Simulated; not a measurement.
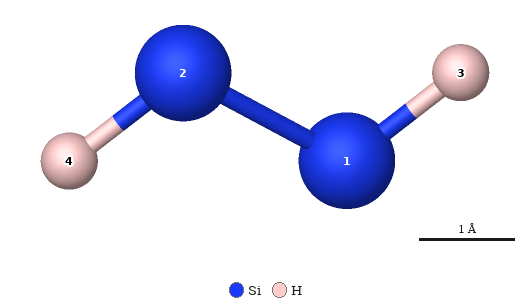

Fig. 1: The structure as given in the input (ball-and-stick view, seen at a tilt; atoms are numbered from 1 in the order of the input). Bond lengths as drawn: H–Si 1.53 Å and Si–Si 2.19 Å.

**Molecular dynamics, with input and output: Si₂H₂ (charge −1)**

System: Si₂H₂, charge −1, multiplicity 2.
Method: ROKS BLYP-d3bjatm/def2-SVP.

The geometry comes from this level: r2SCAN-D4/def2-TZVPD. Figures and captions count atoms from 1; the log counts them from 0 in places.

### Input
```yaml
crystal:
  periodic: [false, false, false]
  atoms:
    - {symbol: Si, position_ang: [0.453950, -0.914808, -0.390288]}
    - {symbol: Si, position_ang: [-0.453892, 0.914406, 0.390065]}
    - {symbol: H, position_ang: [1.841340, -1.042011, 0.241789]}
    - {symbol: H, position_ang: [-1.841398, 1.042413, -0.241557]}
basis:
  gaussian: {orbitals: def2-SVP}
total_charge: -1
magnetization: {spin_polarized: false, initial_magnetization: 1}
hamiltonian: {xc: {name: BLYP}, dispersion: d3bjatm}
md: {timestep: 2 fs, n_steps: 15, ensemble: nve, temperature: 700, initial_velocities: maxwell_boltzmann, seed: 771}
scf: {omitted_lower_state_checks: [starts]}
```

Launch command:
```bash
dft run in.yaml --threads 4 --pin off --events-out ev --progress --plain --max-ram 3916MiB
```

### What the program printed
```
Functional definition: BLYP
  name "BLYP"
  cite "Becke, Phys. Rev. A 38, 3098 (1988) doi:10.1103/PhysRevA.38.3098"
  cite "Lee, Yang & Parr, Phys. Rev. B 37, 785 (1988) doi:10.1103/PhysRevB.37.785"
  parameter beta = 0.0042
  parameter a = 0.04918
  parameter b = 0.132
  parameter c = 0.2533
  parameter d = 0.349
  exchange = b88_x(beta = beta)
  correlation = lyp_c(a = a, b = b, c = c, d = d)
these checks for a lower state are left out or cut short: starts
508 factors; their error is unknown
mean field evaluation 1: about -15780.4801 eV, gradient 9.4e0 eV
mean field evaluation 2: about -15780.6048 eV, gradient 6.9e0 eV
mean field evaluation 4: about -15780.8478 eV, gradient 2.9e-1 eV
mean field evaluation 8: about -15780.8493 eV, gradient 6.1e-3 eV
mean field evaluation 16: about -15780.4221 eV, gradient 9.4e0 eV
mean field -15780.79027489 eV, -579.9333459985 hartree, gradient 1.4e-6 eV, S^2 0.750000; 0 other end points of the search recorded, 0 dependent functions left out
the calculation of the forces begins
reference -15780.79056521 eV, -579.9333566675 hartree; 16, 15 occupied and 30, 31 virtual orbitals, 508 factors
md step     0: t =     0.00 fs  T =   700.0 K  F+E_penalty+E_count = -15780.98704596 eV  E_kin = 0.180964 eV  conserved = -15780.80608196 eV  (29 SCF iters)
these checks for a lower state are left out or cut short: starts, cluster_reference, orbital_swaps, neighbouring_geometries, increment
508 factors; their error is unknown
mean field -15780.76491566 eV, -579.9324140639 hartree, gradient 2.3e-5 eV, S^2 0.750000; 0 other end points of the search recorded, 0 dependent functions left out
[... from here on the field's lines of each further geometry are left out, up to the last ...]
md step     1: t =     2.00 fs  T =   612.5 K  F+E_penalty+E_count = -15780.96274709 eV  E_kin = 0.158333 eV  conserved = -15780.80441401 eV  (30 SCF iters, 3 dispersion substeps)
md step     2: t =     4.00 fs  T =   517.1 K  F+E_penalty+E_count = -15780.93811881 eV  E_kin = 0.133683 eV  conserved = -15780.80443557 eV  (30 SCF iters, 3 dispersion substeps)
md step     3: t =     6.00 fs  T =   420.1 K  F+E_penalty+E_count = -15780.91406911 eV  E_kin = 0.108604 eV  conserved = -15780.80546471 eV  (32 SCF iters, 3 dispersion substeps)
md step     4: t =     8.00 fs  T =   284.0 K  F+E_penalty+E_count = -15780.87801019 eV  E_kin = 0.073412 eV  conserved = -15780.80459806 eV  (32 SCF iters, 3 dispersion substeps)
md step     5: t =    10.00 fs  T =   146.7 K  F+E_penalty+E_count = -15780.84125622 eV  E_kin = 0.037932 eV  conserved = -15780.80332396 eV  (34 SCF iters, 3 dispersion substeps)
md step     6: t =    12.00 fs  T =    75.9 K  F+E_penalty+E_count = -15780.82261489 eV  E_kin = 0.019625 eV  conserved = -15780.80299002 eV  (33 SCF iters, 3 dispersion substeps)
md step     7: t =    14.00 fs  T =    93.3 K  F+E_penalty+E_count = -15780.82768462 eV  E_kin = 0.024120 eV  conserved = -15780.80356473 eV  (33 SCF iters, 3 dispersion substeps)
md step     8: t =    16.00 fs  T =   165.4 K  F+E_penalty+E_count = -15780.84752784 eV  E_kin = 0.042771 eV  conserved = -15780.80475730 eV  (32 SCF iters, 3 dispersion substeps)
md step     9: t =    18.00 fs  T =   235.4 K  F+E_penalty+E_count = -15780.86571989 eV  E_kin = 0.060858 eV  conserved = -15780.80486214 eV  (31 SCF iters, 3 dispersion substeps)
md step    10: t =    20.00 fs  T =   306.6 K  F+E_penalty+E_count = -15780.88276550 eV  E_kin = 0.079272 eV  conserved = -15780.80349362 eV  (30 SCF iters, 3 dispersion substeps)
md step    11: t =    22.00 fs  T =   428.9 K  F+E_penalty+E_count = -15780.91542458 eV  E_kin = 0.110879 eV  conserved = -15780.80454567 eV  (31 SCF iters, 3 dispersion substeps)
md step    12: t =    24.00 fs  T =   552.8 K  F+E_penalty+E_count = -15780.94910877 eV  E_kin = 0.142919 eV  conserved = -15780.80619022 eV  (31 SCF iters, 3 dispersion substeps)
md step    13: t =    26.00 fs  T =   597.1 K  F+E_penalty+E_count = -15780.95994789 eV  E_kin = 0.154372 eV  conserved = -15780.80557552 eV  (32 SCF iters, 3 dispersion substeps)
md step    14: t =    28.00 fs  T =   578.5 K  F+E_penalty+E_count = -15780.95407913 eV  E_kin = 0.149560 eV  conserved = -15780.80451900 eV  (31 SCF iters, 3 dispersion substeps)
the calculation of the forces begins
reference -15780.75262840 eV, -579.9319625156 hartree; 16, 15 occupied and 30, 31 virtual orbitals, 508 factors
these checks for a lower state are left out or cut short: starts
508 factors; their error is unknown
mean field -15780.75232780 eV, -579.9319514687 hartree, gradient 1.6e-5 eV, S^2 0.750000; 0 other end points of the search recorded, 0 dependent functions left out
the calculation of the forces begins
reference -15780.75262840 eV, -579.9319625156 hartree; 16, 15 occupied and 30, 31 virtual orbitals, 508 factors
md step    15: t =    30.00 fs  T =   551.3 K  F+E_penalty+E_count = -15780.94676685 eV  E_kin = 0.142533 eV  conserved = -15780.80423357 eV  (14 SCF iters, 3 dispersion substeps)
```

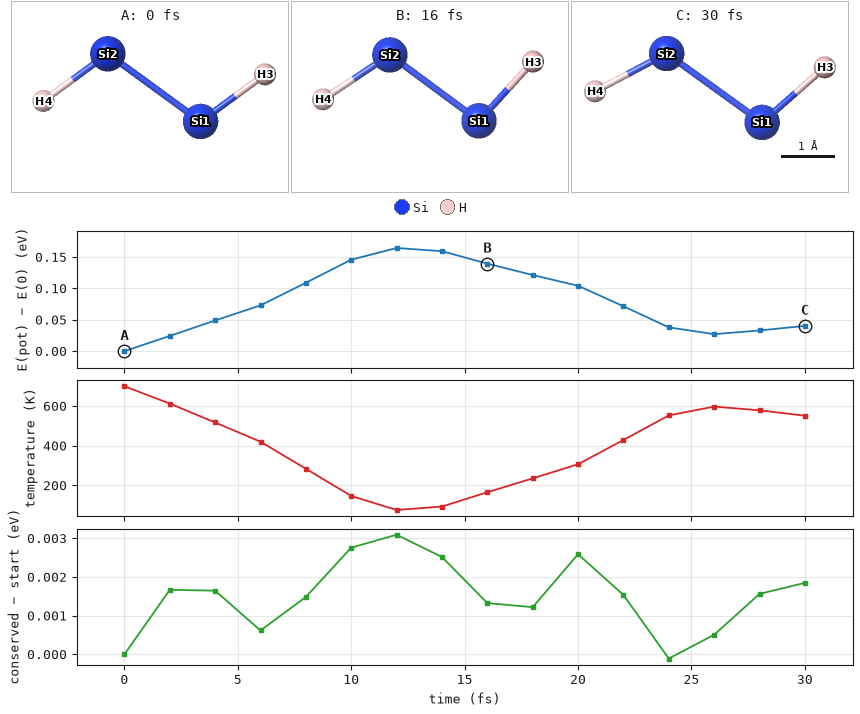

Fig. 2: Frames of the molecular dynamics (ball-and-stick, seen on its broad side) above the curves, on which the letters mark them. The trajectory kept here has 16 frames over 30 fs. The temperature starts at 700 K, ranges from 76 to 700 K and averages 427 K over the second half. The potential energy ends 0.040 eV above its first value. The conserved quantity stays within 0.0032 eV. After an unweighted best fit of the last frame on the first, the root-mean-square displacement is 0.12 Å.

```
Total energy: -15780.94706745 eV, -579.9391080187 hartree
Atom 0 at     0.469105    -0.941512    -0.405534 Å, force     0.309677     0.136574     0.367125 eV/Å
Atom 1 at    -0.467155     0.933425     0.392611 Å, force     0.342759    -0.096960     0.171064 eV/Å
Atom 2 at     1.866552    -1.000437     0.408360 Å, force    -0.572215     0.083991    -0.355425 eV/Å
Atom 3 at    -1.919323     1.214947    -0.054276 Å, force    -0.080220    -0.123606    -0.182764 eV/Å
Dipole moment:    -0.065930     0.017201     0.000600 e Å
Checks for a lower state left out: starts
```

### Trajectory as extended XYZ (Å, eV, eV/Å), 16 frames, from step=0 to step=15
```
4
Properties=species:S:1:pos:R:3:forces:R:3 step=0 time_fs=0.0 energy=-15780.98705 temperature=700.0
Si    0.4540   -0.9148   -0.3903   -0.1218  -0.3406  -0.2960
Si   -0.4539    0.9144    0.3901    0.1219   0.3408   0.2962
H     1.8413   -1.0420    0.2418    0.2925  -0.0212   0.1371
H    -1.8414    1.0424   -0.2416   -0.2927   0.0210  -0.1373
4
Properties=species:S:1:pos:R:3:forces:R:3 step=1 time_fs=2.0 energy=-15780.96275 temperature=612.5
Si    0.4490   -0.9069   -0.3884   -0.2608  -0.5424  -0.5009
Si   -0.4466    0.9053    0.3866   -0.3296   0.5923   0.2512
H     1.7949   -0.9920    0.2792    0.6545  -0.0989   0.2663
H    -1.8608    1.0254   -0.2360   -0.0642   0.0491  -0.0166
4
Properties=species:S:1:pos:R:3:forces:R:3 step=2 time_fs=4.0 energy=-15780.93812 temperature=517.1
Si    0.4438   -0.8998   -0.3872   -0.0006  -0.7900  -0.5277
Si   -0.4398    0.8971    0.3836   -0.7800   0.8535   0.2226
H     1.7736   -0.9458    0.3269    0.6105  -0.1363   0.2100
H    -1.8828    1.0102   -0.2310    0.1701   0.0728   0.0951
4
Properties=species:S:1:pos:R:3:forces:R:3 step=3 time_fs=6.0 energy=-15780.91407 temperature=420.1
Si    0.4385   -0.8937   -0.3867    0.5633  -1.0314  -0.3712
Si   -0.4341    0.8900    0.3808   -1.1057   1.0963   0.2479
H     1.7756   -0.9048    0.3826    0.2368  -0.1611  -0.0304
H    -1.8982    0.9978   -0.2224    0.3056   0.0962   0.1538
4
Properties=species:S:1:pos:R:3:forces:R:3 step=4 time_fs=8.0 energy=-15780.87801 temperature=284.0
Si    0.4340   -0.8890   -0.3868    1.1068  -1.2207  -0.1759
Si   -0.4298    0.8844    0.3784   -1.2556   1.2919   0.3253
H     1.7867   -0.8700    0.4371   -0.1545  -0.1926  -0.2987
H    -1.9018    0.9891   -0.2079    0.3033   0.1213   0.1493
4
Properties=species:S:1:pos:R:3:forces:R:3 step=5 time_fs=10.0 energy=-15780.84126 temperature=146.7
Si    0.4311   -0.8861   -0.3871    1.4390  -1.3395  -0.0472
Si   -0.4273    0.8806    0.3764   -1.2243   1.4167   0.4347
H     1.7918   -0.8426    0.4802   -0.3791  -0.2266  -0.4771
H    -1.8939    0.9850   -0.1877    0.1644   0.1494   0.0896
4
Properties=species:S:1:pos:R:3:forces:R:3 step=6 time_fs=12.0 energy=-15780.82261 temperature=75.9
Si    0.4301   -0.8849   -0.3874    1.5252  -1.3833  -0.0122
Si   -0.4265    0.8787    0.3750   -1.0467   1.4577   0.5477
H     1.7825   -0.8238    0.5050   -0.4074  -0.2532  -0.5312
H    -1.8797    0.9867   -0.1641   -0.0712   0.1788  -0.0044
4
Properties=species:S:1:pos:R:3:forces:R:3 step=7 time_fs=14.0 energy=-15780.82769 temperature=93.3
Si    0.4312   -0.8857   -0.3878    1.3666  -1.3554  -0.0794
Si   -0.4272    0.8788    0.3743   -0.8189   1.4179   0.6244
H     1.7575   -0.8148    0.5095   -0.2466  -0.2635  -0.4515
H    -1.8682    0.9952   -0.1406   -0.3011   0.2010  -0.0935
4
Properties=species:S:1:pos:R:3:forces:R:3 step=8 time_fs=16.0 energy=-15780.84753 temperature=165.4
Si    0.4342   -0.8883   -0.3883    0.9667  -1.2665  -0.2586
Si   -0.4289    0.8809    0.3746   -0.6766   1.3159   0.6237
H     1.7231   -0.8158    0.4966    0.0943  -0.2502  -0.2333
H    -1.8682    1.0114   -0.1208   -0.3844   0.2008  -0.1319
4
Properties=species:S:1:pos:R:3:forces:R:3 step=9 time_fs=18.0 energy=-15780.86572 temperature=235.4
Si    0.4385   -0.8927   -0.3891    0.4127  -1.1270  -0.5031
Si   -0.4316    0.8848    0.3756   -0.6840   1.1763   0.5396
H     1.6922   -0.8264    0.4748    0.5277  -0.2143   0.0685
H    -1.8829    1.0353   -0.1059   -0.2564   0.1649  -0.1050
4
Properties=species:S:1:pos:R:3:forces:R:3 step=10 time_fs=20.0 energy=-15780.88277 temperature=306.6
Si    0.4434   -0.8986   -0.3906   -0.0310  -0.9411  -0.6432
Si   -0.4352    0.8903    0.3775   -0.7652   1.0153   0.4139
H     1.6816   -0.8452    0.4557    0.7969  -0.1700   0.2756
H    -1.9075    1.0655   -0.0951   -0.0007   0.0958  -0.0463
4
Properties=species:S:1:pos:R:3:forces:R:3 step=11 time_fs=22.0 energy=-15780.91542 temperature=428.9
Si    0.4482   -0.9058   -0.3930   -0.0990  -0.7210  -0.5146
Si   -0.4399    0.8972    0.3798   -0.7938   0.8368   0.2976
H     1.7015   -0.8705    0.4471    0.6544  -0.1274   0.2175
H    -1.9321    1.0993   -0.0861    0.2384   0.0115  -0.0005
4
Properties=species:S:1:pos:R:3:forces:R:3 step=12 time_fs=24.0 energy=-15780.94911 temperature=552.8
Si    0.4529   -0.9140   -0.3961    0.1273  -0.4938  -0.1942
Si   -0.4456    0.9053    0.3826   -0.6958   0.6377   0.2156
H     1.7465   -0.9007    0.4469    0.2045  -0.0786  -0.0300
H    -1.9476    1.1336   -0.0771    0.3639  -0.0653   0.0087
4
Properties=species:S:1:pos:R:3:forces:R:3 step=13 time_fs=26.0 energy=-15780.95995 temperature=597.1
Si    0.4578   -0.9229   -0.3995    0.3583  -0.2756   0.1139
Si   -0.4523    0.9142    0.3857   -0.4558   0.4134   0.1707
H     1.7993   -0.9339    0.4455   -0.2435  -0.0208  -0.2615
H    -1.9491    1.1655   -0.0677    0.3410  -0.1170  -0.0231
4
Properties=species:S:1:pos:R:3:forces:R:3 step=14 time_fs=28.0 energy=-15780.95408 temperature=578.5
Si    0.4631   -0.9322   -0.4027    0.4290  -0.0661   0.3050
Si   -0.4597    0.9237    0.3891   -0.0904   0.1643   0.1596
H     1.8428   -0.9678    0.4341   -0.5137   0.0367  -0.3728
H    -1.9376    1.1928   -0.0592    0.1752  -0.1348  -0.0918
4
Properties=species:S:1:pos:R:3:forces:R:3 step=15 time_fs=30.0 energy=-15780.94677 temperature=551.3
Si    0.4691   -0.9415   -0.4055    0.3097   0.1366   0.3671
Si   -0.4672    0.9334    0.3926    0.3428  -0.0970   0.1711
H     1.8666   -1.0004    0.4084   -0.5722   0.0840  -0.3554
H    -1.9193    1.2149   -0.0543   -0.0802  -0.1236  -0.1828
```

### Summary

```csv
quantity,value
outcome,finished
mean temperature over the second half,427 K
trajectory,"15 steps, 30 fs"
ensemble,nve
temperature in the input,700 K
time step,2 fs
potential energy (last step),−15780.9471 eV
mean-field energy (last step),−15780.7526 eV
dispersion energy (last step),−0.1944 eV
⟨S²⟩ (last step),0.750
SCF solution under orbital rotations (last step),stable
largest force (length of the vector) (last step),0.679 eV/Å
hardware,"4 threads of Intel Xeon @ 2.50GHz, 11 GiB of memory available, shared host"
wall time,7.5 s (CPU time 25 s)
peak memory,0.28 GiB
```

### Remarks

So short a trajectory is not equilibrated.
